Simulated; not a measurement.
# C4H8Br2: single points with varied inputs

How do the results and run time of C4H8Br2 respond when the settings are drawn wide?

Method: the settings change from run to run; program: unnamed code, Gaussian basis.

## (1) The molecule

The structure was relaxed beforehand with PBE0-D4 in a triple-zeta def2 set.

SMILES `CC(Br)CCBr`, 14 atoms, charge 0, spin multiplicity 1.

Atoms are counted from 1 here; the program's logs count them from 0.

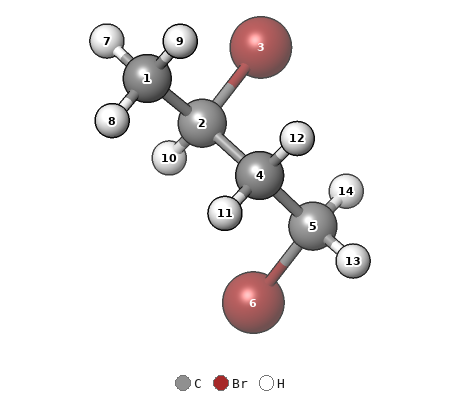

The structure; carbon grey, bromine red, hydrogen white; atoms are numbered from 1 in the order of the file.

## (2) revPBE0/cc-pVTZ

This run has a grid of angular degree 47, a point charge of -1.00 e beside it, D4 dispersion.

File in.yaml:

```yaml
crystal:
  periodic: [false, false, false]
  atoms:
    - {symbol: C, position_ang: [-1.890165, -0.211353, -0.485577]}
    - {symbol: C, position_ang: [-0.660379, 0.204267, 0.282581]}
    - {symbol: Br, position_ang: [-0.812399, -0.433148, 2.138844]}
    - {symbol: C, position_ang: [0.620813, -0.313974, -0.333033]}
    - {symbol: C, position_ang: [1.897410, 0.138859, 0.329448]}
    - {symbol: Br, position_ang: [2.136401, 2.070640, 0.216737]}
    - {symbol: H, position_ang: [-2.797474, 0.168460, -0.016361]}
    - {symbol: H, position_ang: [-1.833819, 0.191659, -1.501784]}
    - {symbol: H, position_ang: [-1.965129, -1.298763, -0.550943]}
    - {symbol: H, position_ang: [-0.613321, 1.287671, 0.391440]}
    - {symbol: H, position_ang: [0.628548, -0.005631, -1.384710]}
    - {symbol: H, position_ang: [0.606746, -1.410315, -0.321628]}
    - {symbol: H, position_ang: [2.770964, -0.289495, -0.156103]}
    - {symbol: H, position_ang: [1.911805, -0.098873, 1.391100]}
basis:
  gaussian: {orbitals: cc-pVTZ, final_grid: {core_spheres: 20, valence_spheres: 16, degree: 47}, point_charges: [{charge: -1.00, position_ang: [6.311, -0.126, 0.635]}]}
hamiltonian: {xc: {name: revPBE0}, dispersion: d4}
output: {forces: true}
```

Launch:

```
> dft run in.yaml --threads 2 --pin off --events-out ev --progress --plain --max-ram 32768MiB --backend cuda --devices 0, --max-vram 18GiB
```

What it wrote, cut to the lines that bear on the results:

```text
Functional definition: revPBE0
  name "revPBE0"
  cite "Zhang & Yang, Phys. Rev. Lett. 80, 890 (1998) doi:10.1103/PhysRevLett.80.890"
  cite "Adamo & Barone, J. Chem. Phys. 110, 6158 (1999) doi:10.1063/1.478522"
  cite "Perdew, Burke & Ernzerhof, Phys. Rev. Lett. 77, 3865 (1996) doi:10.1103/PhysRevLett.77.3865"
[...]
1998 factors; their error is unknown
[...]
mean field -144364.74385238 eV, -5305.3064826371 hartree, gradient 3.5e-5 eV, S^2 0.000000; 0 other end points of the search recorded, 0 dependent functions left out
[...]
reference -144364.74389200 eV, -5305.3064840929 hartree; 51, 51 occupied and 267, 267 virtual orbitals, 1998 factors
Total energy: -144365.60352630 eV, -5305.3380750709 hartree
Atom 0 at    -1.890165    -0.211353    -0.485577 Å, force    -0.137384    -0.029290    -0.027437 eV/Å
Atom 1 at    -0.660379     0.204267     0.282581 Å, force     0.059039     0.129745    -0.076516 eV/Å
Atom 2 at    -0.812399    -0.433148     2.138844 Å, force    -0.067814    -0.034679     0.099899 eV/Å
Atom 3 at     0.620813    -0.313974    -0.333033 Å, force     0.003491    -0.038083    -0.035824 eV/Å
Atom 4 at     1.897410     0.138859     0.329448 Å, force     0.186657    -0.086220     0.027096 eV/Å
Atom 5 at     2.136401     2.070640     0.216737 Å, force    -0.118713     0.062571    -0.015356 eV/Å
Atom 6 at    -2.797474     0.168460    -0.016361 Å, force    -0.024744    -0.003457    -0.000393 eV/Å
Atom 7 at    -1.833819     0.191659    -1.501784 Å, force     0.014092    -0.004148     0.003152 eV/Å
Atom 8 at    -1.965129    -1.298763    -0.550943 Å, force     0.003820     0.006175    -0.004636 eV/Å
Atom 9 at    -0.613321     1.287671     0.391440 Å, force     0.025552    -0.046502     0.000719 eV/Å
Atom 10 at     0.628548    -0.005631    -1.384710 Å, force    -0.014293     0.003878     0.019885 eV/Å
Atom 11 at     0.606746    -1.410315    -0.321628 Å, force     0.001156     0.017489    -0.002947 eV/Å
Atom 12 at     2.770964    -0.289495    -0.156103 Å, force     0.101037     0.065659     0.116857 eV/Å
Atom 13 at     1.911805    -0.098873     1.391100 Å, force     0.080548     0.011219    -0.069963 eV/Å
Dipole moment:     0.280802    -0.305683    -0.418349 e Å
```

Wall time 6 s (1 × H100 (card shared with other runs) with 2 threads of AMD EPYC 7R13, shared host); peak host memory 1 GiB.

Largest force 0.207 eV/Å, dipole 2.83 D.

## (3) revPBE/ANO-RCC-VTZP

This run has charge -1, multiplicity 2, a grid of angular degree 47.

Edit in.yaml of step 2 so:

```diff
@@ -18,4 +18,5 @@
 basis:
-  gaussian: {orbitals: cc-pVTZ, final_grid: {core_spheres: 20, valence_spheres: 16, degree: 47}, point_charges: [{charge: -1.00, position_ang: [6.311, -0.126, 0.635]}]}
-hamiltonian: {xc: {name: revPBE0}, dispersion: d4}
-output: {forces: true}
+  gaussian: {orbitals: ANO-RCC-VTZP, final_grid: {core_spheres: 20, valence_spheres: 16, degree: 47}}
+total_charge: -1
+magnetization: {spin_polarized: true, initial_magnetization: 1}
+hamiltonian: {xc: {name: revPBE}}
```

Launched as before.

What it wrote, cut to the lines that bear on the results:

```text
Functional definition: revPBE
  name "revPBE"
  cite "Zhang & Yang, Phys. Rev. Lett. 80, 890 (1998) doi:10.1103/PhysRevLett.80.890"
  cite "Perdew, Burke & Ernzerhof, Phys. Rev. Lett. 77, 3865 (1996) doi:10.1103/PhysRevLett.77.3865"
[...]
2148 factors; their error is unknown
[...]
mean field -146112.47197322 eV, -5369.5343064251 hartree, gradient 6.9e-6 eV, S^2 0.750157; 10 other end points of the search recorded, 0 dependent functions left out
reference -146112.47204341 eV, -5369.5343090046 hartree; 52, 51 occupied and 266, 267 virtual orbitals, 2148 factors
Total energy: -146112.47204341 eV, -5369.5343090046 hartree
Relativity: scalar
```

Wall time 17 s (1 × H100 (card shared with other runs) with 2 threads of AMD EPYC 7R13, shared host); peak host memory 1.1 GiB.

⟨S²⟩ 0.750.

## (4) B3LYP5/def2-TZVP

Set apart from the defaults: density fitting with cc-pVTZ-jkfit, a point charge of -1.00 e beside it, relativity set to scalar.

Edit in.yaml of step 3 so:

```diff
@@ -18,5 +18,4 @@
 basis:
-  gaussian: {orbitals: ANO-RCC-VTZP, final_grid: {core_spheres: 20, valence_spheres: 16, degree: 47}}
-total_charge: -1
-magnetization: {spin_polarized: true, initial_magnetization: 1}
-hamiltonian: {xc: {name: revPBE}}
+  gaussian: {orbitals: def2-TZVP, fitting: {mean_field: cc-pVTZ-jkfit}, point_charges: [{charge: -1.00, position_ang: [6.129, -0.909, -0.783]}]}
+hamiltonian: {xc: {name: B3LYP5}, pseudopotentials: {relativity: scalar}}
+output: {forces: true}
```

Launch:

```
> dft run in.yaml --threads 2 --pin off --events-out ev --progress --plain --max-ram 32768MiB --backend cpu
```

What it wrote, cut to the lines that bear on the results:

```text
Functional definition: B3LYP5
  name "B3LYP5"
  cite "Stephens, Devlin, Chabalowski & Frisch, J. Phys. Chem. 98, 11623 (1994) doi:10.1021/j100096a001"
  cite "Becke, Phys. Rev. A 38, 3098 (1988) doi:10.1103/PhysRevA.38.3098"
  cite "Lee, Yang & Parr, Phys. Rev. B 37, 785 (1988) doi:10.1103/PhysRevB.37.785"
  cite "Vosko, Wilk & Nusair, Can. J. Phys. 58, 1200 (1980) doi:10.1139/p80-159"
[...]
970 factors; integrals over basis functions are off by at most 3.3e-1 eV
[...]
mean field -145712.13337712 eV, -5354.8221343777 hartree, gradient 2.8e-5 eV, S^2 0.000000; 0 other end points of the search recorded, 0 dependent functions left out
[...]
reference -145712.13367131 eV, -5354.8221451891 hartree; 51, 51 occupied and 217, 217 virtual orbitals, 970 factors
Total energy: -145712.13367131 eV, -5354.8221451891 hartree
Relativity: scalar
[...]
Atom 4 at     1.897410     0.138859     0.329448 Å, force     0.291793    -0.392232     0.029881 eV/Å
Atom 5 at     2.136401     2.070640     0.216737 Å, force     0.022232     0.403253    -0.000663 eV/Å
Atom 6 at    -2.797474     0.168460    -0.016361 Å, force    -0.030303    -0.006720    -0.018486 eV/Å
Atom 7 at    -1.833819     0.191659    -1.501784 Å, force    -0.005024    -0.012199     0.002042 eV/Å
Atom 8 at    -1.965129    -1.298763    -0.550943 Å, force    -0.008914     0.012887    -0.016773 eV/Å
Atom 9 at    -0.613321     1.287671     0.391440 Å, force    -0.004875    -0.074653     0.013804 eV/Å
Atom 10 at     0.628548    -0.005631    -1.384710 Å, force     0.011323    -0.018833     0.018079 eV/Å
Atom 11 at     0.606746    -1.410315    -0.321628 Å, force     0.026869     0.019335    -0.022923 eV/Å
Atom 12 at     2.770964    -0.289495    -0.156103 Å, force     0.110049     0.056547     0.045364 eV/Å
Atom 13 at     1.911805    -0.098873     1.391100 Å, force     0.046291     0.032924    -0.086686 eV/Å
Dipole moment:     0.264348    -0.350894    -0.488267 e Å
```

Run time: 9 s. Hardware: 2 threads of AMD EPYC 7R13, shared host.

Largest force 0.490 eV/Å, dipole 3.15 D.

## (5) SVWN5/def2-mTZVPP

Set apart from the defaults: coordinates scaled by 1.12, the search for lower states set to light.

File in.yaml:

```yaml
crystal:
  periodic: [false, false, false]
  atoms:
    - {symbol: C, position_ang: [-2.116985, -0.236716, -0.543847]}
    - {symbol: C, position_ang: [-0.739625, 0.228779, 0.316491]}
    - {symbol: Br, position_ang: [-0.909886, -0.485126, 2.395505]}
    - {symbol: C, position_ang: [0.695310, -0.351651, -0.372997]}
    - {symbol: C, position_ang: [2.125099, 0.155522, 0.368982]}
    - {symbol: Br, position_ang: [2.392769, 2.319116, 0.242745]}
    - {symbol: H, position_ang: [-3.133171, 0.188675, -0.018324]}
    - {symbol: H, position_ang: [-2.053877, 0.214658, -1.681998]}
    - {symbol: H, position_ang: [-2.200945, -1.454614, -0.617056]}
    - {symbol: H, position_ang: [-0.686920, 1.442191, 0.438413]}
    - {symbol: H, position_ang: [0.703974, -0.006307, -1.550875]}
    - {symbol: H, position_ang: [0.679555, -1.579553, -0.360223]}
    - {symbol: H, position_ang: [3.103480, -0.324235, -0.174836]}
    - {symbol: H, position_ang: [2.141221, -0.110738, 1.558032]}
basis:
  gaussian: {orbitals: def2-mTZVPP}
hamiltonian: {xc: {name: SVWN5}}
scf: {lower_state_search: light}
output: {forces: true}
```

Same command.

What it wrote, cut to the lines that bear on the results:

```text
Functional definition: SVWN5
  name "SVWN5"
  cite "Dirac, Proc. Camb. Phil. Soc. 26, 376 (1930) doi:10.1017/S0305004100016108"
  cite "Slater, Phys. Rev. 81, 385 (1951) doi:10.1103/PhysRev.81.385"
  cite "Vosko, Wilk & Nusair, Can. J. Phys. 58, 1200 (1980) doi:10.1139/p80-159"
[...]
1932 factors; their error is unknown
[...]
mean field -144136.31566363 eV, -5296.9119015347 hartree, gradient 2.1e-5 eV, S^2 0.000000; 0 other end points of the search recorded, 0 dependent functions left out
[...]
reference -144136.31570334 eV, -5296.9119029939 hartree; 51, 51 occupied and 137, 137 virtual orbitals, 1932 factors
Total energy: -144136.31570334 eV, -5296.9119029939 hartree
Atom 0 at    -2.116985    -0.236716    -0.543847 Å, force     0.424372    -0.064144     0.299264 eV/Å
Atom 1 at    -0.739625     0.228779     0.316491 Å, force     0.143724     0.221753    -1.223539 eV/Å
[...]
Atom 4 at     2.125099     0.155522     0.368982 Å, force    -0.536367    -0.956713    -0.026156 eV/Å
Atom 5 at     2.392769     2.319116     0.242745 Å, force    -0.440929    -2.464718     0.096862 eV/Å
Atom 6 at    -3.133171     0.188675    -0.018324 Å, force     2.475822    -0.938539    -1.105916 eV/Å
Atom 7 at    -2.053877     0.214658    -1.681998 Å, force    -0.002064    -0.965945     2.639554 eV/Å
Atom 8 at    -2.200945    -1.454614    -0.617056 Å, force     0.298299     2.832228     0.240794 eV/Å
Atom 9 at    -0.686920     1.442191     0.438413 Å, force    -0.056343    -2.829528    -0.136959 eV/Å
Atom 10 at     0.703974    -0.006307    -1.550875 Å, force    -0.058138    -0.653189     2.732767 eV/Å
Atom 11 at     0.679555    -1.579553    -0.360223 Å, force     0.068182     2.801105     0.118835 eV/Å
Atom 12 at     3.103480    -0.324235    -0.174836 Å, force    -2.309563     1.281091     1.128789 eV/Å
Atom 13 at     2.141221    -0.110738     1.558032 Å, force    -0.199825     0.805565    -2.712374 eV/Å
Dipole moment:    -0.101636    -0.357712    -0.533106 e Å
```

It took 2.6 s on 2 threads of AMD EPYC 7R13, shared host.

Largest force 2.872 eV/Å, dipole 3.12 D.

## (6) revPBE0/aug-cc-pVTZ

This run has density fitting with cc-pVTZ-jkfit, the search for lower states set to off.

File in.yaml:

```yaml
crystal:
  periodic: [false, false, false]
  atoms:
    - {symbol: C, position_ang: [-1.890165, -0.211353, -0.485577]}
    - {symbol: C, position_ang: [-0.660379, 0.204267, 0.282581]}
    - {symbol: Br, position_ang: [-0.812399, -0.433148, 2.138844]}
    - {symbol: C, position_ang: [0.620813, -0.313974, -0.333033]}
    - {symbol: C, position_ang: [1.897410, 0.138859, 0.329448]}
    - {symbol: Br, position_ang: [2.136401, 2.070640, 0.216737]}
    - {symbol: H, position_ang: [-2.797474, 0.168460, -0.016361]}
    - {symbol: H, position_ang: [-1.833819, 0.191659, -1.501784]}
    - {symbol: H, position_ang: [-1.965129, -1.298763, -0.550943]}
    - {symbol: H, position_ang: [-0.613321, 1.287671, 0.391440]}
    - {symbol: H, position_ang: [0.628548, -0.005631, -1.384710]}
    - {symbol: H, position_ang: [0.606746, -1.410315, -0.321628]}
    - {symbol: H, position_ang: [2.770964, -0.289495, -0.156103]}
    - {symbol: H, position_ang: [1.911805, -0.098873, 1.391100]}
basis:
  gaussian: {orbitals: aug-cc-pVTZ, fitting: {mean_field: cc-pVTZ-jkfit}}
hamiltonian: {xc: {name: revPBE0}}
scf: {lower_state_search: off}
```

Launch:

```
> dft run in.yaml --threads 2 --pin off --events-out ev --progress --plain --max-ram 32768MiB --backend cuda --devices 0, --max-vram 18GiB
```

What it wrote, cut to the lines that bear on the results:

```text
Functional definition: revPBE0
  name "revPBE0"
  cite "Zhang & Yang, Phys. Rev. Lett. 80, 890 (1998) doi:10.1103/PhysRevLett.80.890"
  cite "Adamo & Barone, J. Chem. Phys. 110, 6158 (1999) doi:10.1063/1.478522"
  cite "Perdew, Burke & Ernzerhof, Phys. Rev. Lett. 77, 3865 (1996) doi:10.1103/PhysRevLett.77.3865"
[...]
970 factors; integrals over basis functions are off by at most 7.0e-1 eV
[...]
mean field -144364.66938166 eV, -5305.3037458885 hartree, gradient 2.7e-6 eV, S^2 0.000000; 0 other end points of the search recorded, 0 dependent functions left out
reference -144364.66944885 eV, -5305.3037483575 hartree; 51, 51 occupied and 435, 435 virtual orbitals, 970 factors
Total energy: -144364.66944885 eV, -5305.3037483575 hartree
Checks for a lower state left out: stability, starts, cluster_reference, orbital_swaps, neighbouring_geometries, increment
```

It took 6 s on 1 × H100 (card shared with other runs) with 2 threads of AMD EPYC 7R13, shared host; peak host memory 0.97 GiB.

[end of part 1 of 2]
